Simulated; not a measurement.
# CaMnBi₂: spin-wave dispersion

CaMnBi₂, tetragonal, space group P4/nmm (No. 129); a = 4.500 Å and c = 11.080 Å. Magnons computed with PBEsol, from exchange couplings between the atomic moments.

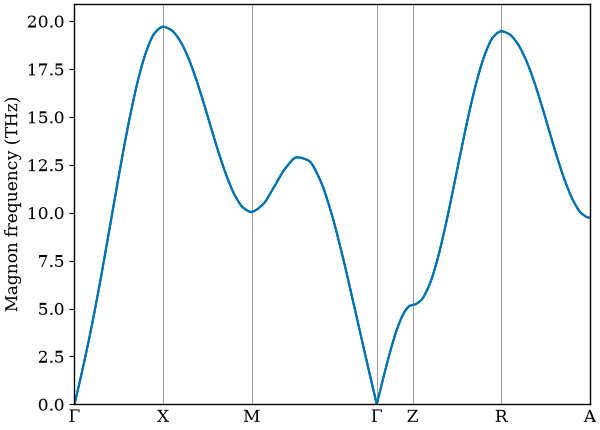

The order computed is antiferromagnetic, with moments of 3.91 μB on Mn. It is the lowest of the few orders that were tried for this material, which needn't be the order found in nature. Two branches, one for each magnetic atom of the cell and coinciding, reach up to 19.71 THz, at X. From Γ towards X the energy starts out roughly in proportion to the wavevector, as it should in an antiferromagnet. Spin–orbit coupling, which would open a small gap at Γ, and the damping by electron–hole excitations are left out. In a metal that damping can wash out the upper part of the spectrum.

The run (SCF, exchange couplings and bands, from a saved state, PBEsol, spin-polarised, CaMnBi2, 8 atoms, k-mesh 10×10×4, cutoff 420 eV) took 83 min on 8 threads of Arm Neoverse N1, shared host. The earlier runs whose files it reads are not counted.
